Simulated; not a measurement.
**CH4ClSi radical: a spread of methods and bases**

How do the results and run time of CH4ClSi radical respond when the settings are drawn wide?

Computed with an electronic-structure code, Gaussian basis. Level: the settings change from run to run.

## 1. The geometry

The structure was relaxed beforehand with PBE0-D4 in a triple-zeta def2 set.

SMILES `C[SiH]Cl`, 7 atoms, charge 0, spin multiplicity 2.

Atoms are counted from 1 here; the program's logs count them from 0.

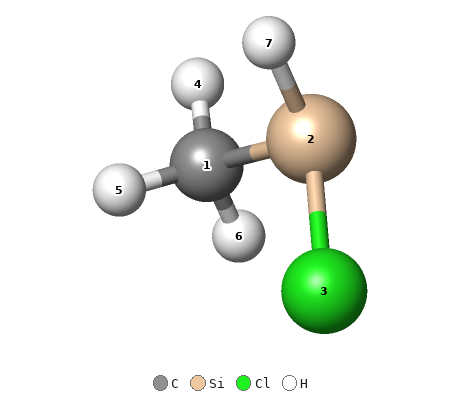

The geometry (carbon grey, silicon light orange, chlorine green, hydrogen white); atoms are numbered from 1 in the order of the file.

As a file:

| atom | x (Å) | y (Å) | z (Å) |
| --- | --- | --- | --- |
| C1 | -0.6368 | 0.4633 | -0.3290 |
| Si2 | 1.0038 | -0.3933 | -0.0876 |
| Cl3 | 0.6852 | -2.3029 | 0.6276 |
| H4 | -0.4753 | 1.4845 | -0.6828 |
| H5 | -1.1820 | 0.5030 | 0.6184 |
| H6 | -1.2492 | -0.0666 | -1.0603 |
| H7 | 1.8544 | 0.3121 | 0.9137 |

## 2. rPW86-PBE/def2-TZVP

This run has atoms shaken by 0.03 Å, density fitting with cc-pVTZ-jkfit.

Contents of in.yaml:

```yaml
crystal:
  periodic: [false, false, false]
  atoms:
    - {symbol: C, position_ang: [-0.597373, 0.461550, -0.314376]}
    - {symbol: Si, position_ang: [1.036021, -0.347255, -0.138766]}
    - {symbol: Cl, position_ang: [0.688853, -2.295059, 0.640788]}
    - {symbol: H, position_ang: [-0.453225, 1.464974, -0.639188]}
    - {symbol: H, position_ang: [-1.167444, 0.505432, 0.632343]}
    - {symbol: H, position_ang: [-1.232751, -0.083377, -1.074720]}
    - {symbol: H, position_ang: [1.879037, 0.300626, 0.887202]}
basis:
  gaussian: {orbitals: def2-TZVP, fitting: {mean_field: cc-pVTZ-jkfit}}
magnetization: {spin_polarized: true, initial_magnetization: 1}
hamiltonian: {xc: {name: rPW86-PBE}}
output: {forces: true}
```

On the command line:

```console
> dft run in.yaml --threads 2 --pin off --events-out ev --progress --plain --max-ram 22528MiB --backend cpu
```

Log:

```text
Functional definition: rPW86-PBE
  name "rPW86-PBE"
  cite "Murray, Lee & Langreth, J. Chem. Theory Comput. 5, 2754 (2009) doi:10.1021/ct900365q"
  cite "Perdew, Burke & Ernzerhof, Phys. Rev. Lett. 77, 3865 (1996) doi:10.1103/PhysRevLett.77.3865"
  parent pbe
  exchange = rpw86_x
  correlation = pbe_c
441 factors; integrals over basis functions are off by at most 3.8e-1 eV
mean field evaluation 1: about -21515.2413 eV, gradient 4.6e1 eV
mean field evaluation 2: about -21496.4629 eV, gradient 6.5e1 eV
mean field evaluation 4: about -21524.6811 eV, gradient 5.7e0 eV
mean field evaluation 8: about -21524.8296 eV, gradient 1.2e-1 eV
mean field evaluation 16: about -21524.8297 eV, gradient 2.6e-5 eV
mean field -21524.82971756 eV, -791.0229020668 hartree, gradient 2.6e-5 eV, S^2 0.751699; 0 other end points of the search recorded, 0 dependent functions left out
the calculation of the forces begins
reference -21524.82981834 eV, -791.0229057703 hartree; 21, 20 occupied and 108, 109 virtual orbitals, 441 factors
Total energy: -21524.82981834 eV, -791.0229057703 hartree
Atom 0 at    -0.597373     0.461550    -0.314376 Å, force    -1.599020    -0.870295    -0.318880 eV/Å
Atom 1 at     1.036021    -0.347255    -0.138766 Å, force     0.385299    -1.121412     0.343646 eV/Å
Atom 2 at     0.688853    -2.295059     0.640788 Å, force     0.139888     0.265722    -0.217378 eV/Å
Atom 3 at    -0.453225     1.464974    -0.639188 Å, force     0.058873     1.089002    -0.480372 eV/Å
Atom 4 at    -1.167444     0.505432     0.632343 Å, force     0.207397    -0.154843    -0.150912 eV/Å
Atom 5 at    -1.232751    -0.083377    -1.074720 Å, force     0.545483     0.541394     0.662045 eV/Å
Atom 6 at     1.879037     0.300626     0.887202 Å, force     0.262079     0.250433     0.161851 eV/Å
Dipole moment:    -0.142660     0.404511    -0.136183 e Å
```

It took 4.6 s on 2 threads of AMD EPYC 7R13, shared host.

Largest force 1.848 eV/Å, dipole 2.16 D, ⟨S²⟩ 0.752.

## 3. PBE-QIDH/def2-TZVP

Options: atoms shaken by 0.03 Å, a point charge of 2.00 e beside it.

Contents of in.yaml:

```yaml
crystal:
  periodic: [false, false, false]
  atoms:
    - {symbol: C, position_ang: [-0.662491, 0.409399, -0.311488]}
    - {symbol: Si, position_ang: [1.004924, -0.408651, -0.108968]}
    - {symbol: Cl, position_ang: [0.733233, -2.352946, 0.594644]}
    - {symbol: H, position_ang: [-0.517987, 1.508183, -0.700687]}
    - {symbol: H, position_ang: [-1.163534, 0.531108, 0.597561]}
    - {symbol: H, position_ang: [-1.268434, -0.078422, -1.111003]}
    - {symbol: H, position_ang: [1.859273, 0.281521, 0.963834]}
basis:
  gaussian: {orbitals: def2-TZVP, point_charges: [{charge: 2.00, position_ang: [4.989, -0.790, -0.376]}]}
magnetization: {spin_polarized: true, initial_magnetization: 1}
hamiltonian: {xc: {name: PBE-QIDH}}
```

The command is unchanged.

Log:

```text
Functional definition: PBE-QIDH
  name "PBE-QIDH"
  cite "Brémond, Sancho-García, Pérez-Jiménez & Adamo, J. Chem. Phys. 141, 031101 (2014) doi:10.1063/1.4890314"
  cite "Perdew, Burke & Ernzerhof, Phys. Rev. Lett. 77, 3865 (1996) doi:10.1103/PhysRevLett.77.3865"
  parameter a = 3^(-1/3)
  parameter c = 1/3
  exchange = (1 - a)*pbe_x + a*exact_x
  correlation = (1 - c)*pbe_c + c*(mp2_os + mp2_ss)
830 factors; integrals over basis functions are off by at most 1.0e-3 eV
mean field evaluation 1: about -21483.9055 eV, gradient 2.0e1 eV
mean field evaluation 2: about -21484.0270 eV, gradient 2.0e1 eV
mean field evaluation 4: about -21486.0227 eV, gradient 1.7e0 eV
mean field evaluation 8: about -21486.0557 eV, gradient 1.8e-1 eV
mean field evaluation 16: about -21486.0565 eV, gradient 6.0e-4 eV
mean field -21486.05650103 eV, -789.5980126407 hartree, gradient 5.3e-6 eV, S^2 0.754689; 0 other end points of the search recorded, 0 dependent functions left out
11 core orbitals not correlated: weight in the atoms' cores, before any rotation towards them, 1.000 or more for the frozen orbitals, at most 0.000 for the correlated occupied ones
reference -21486.05651245 eV, -789.5980130605 hartree; 10, 9 occupied and 108, 109 virtual orbitals, 830 factors
second order -14.18275935 eV of doubles, -0.00000000 eV of singles
Total energy: -21490.78409890 eV, -789.7717486580 hartree
```

Wall time 4.3 s (2 threads of AMD EPYC 7R13, shared host).

⟨S²⟩ 0.755.

## 4. wB97/def2-TZVP

This run has charge -1, multiplicity 1, high accuracy.

Contents of in.yaml:

```yaml
crystal:
  periodic: [false, false, false]
  atoms:
    - {symbol: C, position_ang: [-0.636827, 0.463291, -0.329036]}
    - {symbol: Si, position_ang: [1.003834, -0.393299, -0.087580]}
    - {symbol: Cl, position_ang: [0.685172, -2.302944, 0.627611]}
    - {symbol: H, position_ang: [-0.475273, 1.484489, -0.682755]}
    - {symbol: H, position_ang: [-1.182032, 0.503009, 0.618430]}
    - {symbol: H, position_ang: [-1.249234, -0.066613, -1.060325]}
    - {symbol: H, position_ang: [1.854351, 0.312068, 0.913655]}
basis:
  gaussian: {orbitals: def2-TZVP}
total_charge: -1
hamiltonian: {xc: {name: wB97}}
accuracy: high
output: {forces: true}
```

Same command.

Log:

```text
Functional definition: wB97
  name "wB97"
  cite "Chai & Head-Gordon, J. Chem. Phys. 128, 084106 (2008) doi:10.1063/1.2834918"
  cite "Becke, J. Chem. Phys. 107, 8554 (1997) doi:10.1063/1.475007"
  parameter omega = 0.4/bohr
  parameter cx1 = 1.13116
  parameter cx2 = -2.74915
  parameter cx3 = 12.0900
  parameter cx4 = -5.71642
  parameter css1 = -2.55352
  parameter css2 = 11.8926
  parameter css3 = -26.9452
  parameter css4 = 17.0927
  parameter cos1 = 3.99051
  parameter cos2 = -17.0066
  parameter cos3 = 1.07292
  parameter cos4 = 8.88211
  # The coefficients of nought are those of the uniform gas.
  exchange = spin_sum(e_x_unif_sr(omega)*poly(b97_u_x, 1, cx1, cx2, cx3, cx4)) + exact_x_lr(omega)
  correlation = spin_sum(e_c_pw_same_spin*poly(b97_u_same, 1, css1, css2, css3, css4))
      + integral(e_c_pw_opposite_spin*poly(b97_u_opposite, 1, cos1, cos2, cos3, cos4))
2270 factors; integrals over basis functions are off by at most 4.0e-9 eV
540 factors; integrals over basis functions are off by at most 1.9e-9 eV
mean field evaluation 1: about -21502.6272 eV, gradient 2.1e1 eV
mean field evaluation 2: about -21503.4798 eV, gradient 1.3e1 eV
mean field evaluation 4: about -21503.8465 eV, gradient 6.2e-1 eV
mean field evaluation 8: about -21503.8473 eV, gradient 9.6e-2 eV
mean field evaluation 16: about -21503.8474 eV, gradient 1.0e-4 eV
mean field -21503.84742840 eV, -790.2518171624 hartree, gradient 7.4e-8 eV, S^2 0.000000; 0 other end points of the search recorded, 0 dependent functions left out
the calculation of the forces begins
reference -21503.84742751 eV, -790.2518171298 hartree; 21, 21 occupied and 108, 108 virtual orbitals, 2270 factors
Total energy: -21503.84742751 eV, -790.2518171298 hartree
Atom 0 at    -0.636827     0.463291    -0.329036 Å, force    -0.858995     0.145254     1.227658 eV/Å
Atom 1 at     1.003834    -0.393299    -0.087580 Å, force     2.498635     0.820519    -3.509801 eV/Å
Atom 2 at     0.685172    -2.302944     0.627611 Å, force    -0.719696    -1.412837     1.243920 eV/Å
Atom 3 at    -0.475273     1.484489    -0.682755 Å, force     0.094089     0.017433    -0.031843 eV/Å
Atom 4 at    -1.182032     0.503009     0.618430 Å, force    -0.552479     0.239983     0.022103 eV/Å
Atom 5 at    -1.249234    -0.066613    -1.060325 Å, force     0.066380    -0.047202    -0.056045 eV/Å
Atom 6 at     1.854351     0.312068     0.913655 Å, force    -0.527935     0.236851     1.104008 eV/Å
Dipole moment:    -0.595033    -0.093418     0.315854 e Å
```

Wall time 17 s (2 threads of AMD EPYC 7R13, shared host); peak memory 0.63 GiB.

Largest force 4.386 eV/Å.

## 5. HSE06/pcseg-2

Options: the search for lower states set to full.

in.yaml, as its differences from that of step 4:

```diff
@@ -11,6 +11,6 @@
 basis:
-  gaussian: {orbitals: def2-TZVP}
-total_charge: -1
-hamiltonian: {xc: {name: wB97}}
-accuracy: high
+  gaussian: {orbitals: pcseg-2}
+magnetization: {spin_polarized: true, initial_magnetization: 1}
+hamiltonian: {xc: {name: HSE06}}
+scf: {lower_state_search: full}
 output: {forces: true}
```

Same command.

Log:

```text
Functional definition: HSE06
  name "HSE06"
  cite "Heyd, Scuseria & Ernzerhof, J. Chem. Phys. 118, 8207 (2003) doi:10.1063/1.1564060"
  cite "Krukau, Vydrov, Izmaylov & Scuseria, J. Chem. Phys. 125, 224106 (2006) doi:10.1063/1.2404663"
  cite "Heyd & Scuseria, J. Chem. Phys. 120, 7274 (2004) doi:10.1063/1.1668634"
  cite "Ernzerhof & Perdew, J. Chem. Phys. 109, 3313 (1998) doi:10.1063/1.476928"
  cite "Perdew, Burke & Ernzerhof, Phys. Rev. Lett. 77, 3865 (1996) doi:10.1103/PhysRevLett.77.3865"
  parent pbe
  parameter a = 0.25
  parameter omega = 0.11/bohr
  # The whole range is PBE's own exchange, as in plane waves. The composition of these papers is wPBEh.
  exchange = pbe_x - a*pbe_x_sr(omega) + a*exact_x_sr(omega)
  correlation = pbe_c
936 factors; their error is unknown
65 factors; integrals over basis functions are off by at most 6.6e-7 eV
mean field evaluation 1: about -21488.3403 eV, gradient 3.7e1 eV
mean field evaluation 2: about -21483.2140 eV, gradient 4.4e1 eV
mean field evaluation 4: about -21494.8182 eV, gradient 1.9e0 eV
mean field evaluation 8: about -21494.8331 eV, gradient 3.1e-2 eV
mean field evaluation 16: about -21494.9268 eV, gradient 5.7e-5 eV
mean field evaluation 32: about -21494.8330 eV, gradient 6.6e-2 eV
mean field evaluation 64: about -21494.8324 eV, gradient 6.8e-1 eV
mean field -21494.92680972 eV, -789.9239904725 hartree, gradient 1.3e-5 eV, S^2 0.751841; 3 other end points of the search recorded, 0 dependent functions left out
the calculation of the forces begins
reference -21494.92685552 eV, -789.9239921555 hartree; 21, 20 occupied and 133, 134 virtual orbitals, 936 factors
Total energy: -21494.92685552 eV, -789.9239921555 hartree
Atom 0 at    -0.636827     0.463291    -0.329036 Å, force    -0.008840     0.010306    -0.011580 eV/Å
Atom 1 at     1.003834    -0.393299    -0.087580 Å, force    -0.006259    -0.000802     0.028938 eV/Å
Atom 2 at     0.685172    -2.302944     0.627611 Å, force     0.009255    -0.009523    -0.003800 eV/Å
Atom 3 at    -0.475273     1.484489    -0.682755 Å, force    -0.009862    -0.022562     0.005831 eV/Å
Atom 4 at    -1.182032     0.503009     0.618430 Å, force     0.009088     0.002985    -0.020067 eV/Å
Atom 5 at    -1.249234    -0.066613    -1.060325 Å, force     0.008337     0.020540     0.014441 eV/Å
Atom 6 at     1.854351     0.312068     0.913655 Å, force    -0.001719    -0.000944    -0.013762 eV/Å
Dipole moment:    -0.127552     0.372883    -0.130774 e Å
```

Run time: 9.5 s. Hardware: 2 threads of AMD EPYC 7R13, shared host; peak memory 0.47 GiB.

Largest force 0.030 eV/Å, dipole 1.99 D, ⟨S²⟩ 0.752.

## 6. r2SCAN0/pcseg-2

Options: restricted open-shell orbitals, relativity set to none.

in.yaml, as its differences from that of step 5:

```diff
@@ -12,5 +12,4 @@
   gaussian: {orbitals: pcseg-2}
-magnetization: {spin_polarized: true, initial_magnetization: 1}
-hamiltonian: {xc: {name: HSE06}}
-scf: {lower_state_search: full}
+magnetization: {spin_polarized: false, initial_magnetization: 1}
+hamiltonian: {xc: {name: r2SCAN0}, pseudopotentials: {relativity: none}}
 output: {forces: true}
```

Same command.

Log:

```text
Functional definition: r2SCAN0
  name "r2SCAN0"
  cite "Bursch, Neugebauer, Ehlert & Grimme, J. Chem. Phys. 156, 134105 (2022) doi:10.1063/5.0086040"
  cite "Furness, Kaplan, Ning, Perdew & Sun, J. Phys. Chem. Lett. 11, 8208 (2020) doi:10.1021/acs.jpclett.0c02405"
  cite "Furness, Kaplan, Ning, Perdew & Sun, J. Phys. Chem. Lett. 11, 9248 (2020) doi:10.1021/acs.jpclett.0c03077"
  parent r2scan
  parameter a = 0.25
  parameter k0 = 0.174
  parameter k1 = 0.065
  parameter a1 = 4.9479
  exchange = (1 - a)*r2scan_x(k0 = k0, k1 = k1, a1 = a1) + a*exact_x
  correlation = r2scan_c
936 factors; their error is unknown
mean field evaluation 1: about -21496.3164 eV, gradient 4.7e1 eV
mean field evaluation 2: about -21494.1001 eV, gradient 5.0e1 eV
mean field evaluation 4: about -21501.5140 eV, gradient 1.6e0 eV
mean field evaluation 8: about -21501.5188 eV, gradient 4.0e-2 eV
mean field evaluation 16: about -21501.6126 eV, gradient 2.1e-5 eV
mean field -21501.61258261 eV, -790.1696880944 hartree, gradient 2.1e-5 eV, S^2 0.750000; 0 other end points of the search recorded, 0 dependent functions left out
the calculation of the forces begins
reference -21501.61259592 eV, -790.1696885834 hartree; 21, 20 occupied and 133, 134 virtual orbitals, 936 factors
Total energy: -21501.61259592 eV, -790.1696885834 hartree
Atom 0 at    -0.636827     0.463291    -0.329036 Å, force    -0.013662     0.016096    -0.007477 eV/Å
Atom 1 at     1.003834    -0.393299    -0.087580 Å, force    -0.061751     0.023331     0.142190 eV/Å
Atom 2 at     0.685172    -2.302944     0.627611 Å, force     0.017100     0.104294    -0.046040 eV/Å
Atom 3 at    -0.475273     1.484489    -0.682755 Å, force    -0.043535    -0.177996     0.063670 eV/Å
Atom 4 at    -1.182032     0.503009     0.618430 Å, force     0.094754    -0.002729    -0.171505 eV/Å
Atom 5 at    -1.249234    -0.066613    -1.060325 Å, force     0.099527     0.101474     0.130484 eV/Å
Atom 6 at     1.854351     0.312068     0.913655 Å, force    -0.092433    -0.064470    -0.111323 eV/Å
Dipole moment:    -0.120118     0.382685    -0.143588 e Å
```

It took 6 s on 2 threads of AMD EPYC 7R13, shared host; peak memory 0.45 GiB.

Largest force 0.196 eV/Å, dipole 2.05 D.

[end of part 1 of 2]
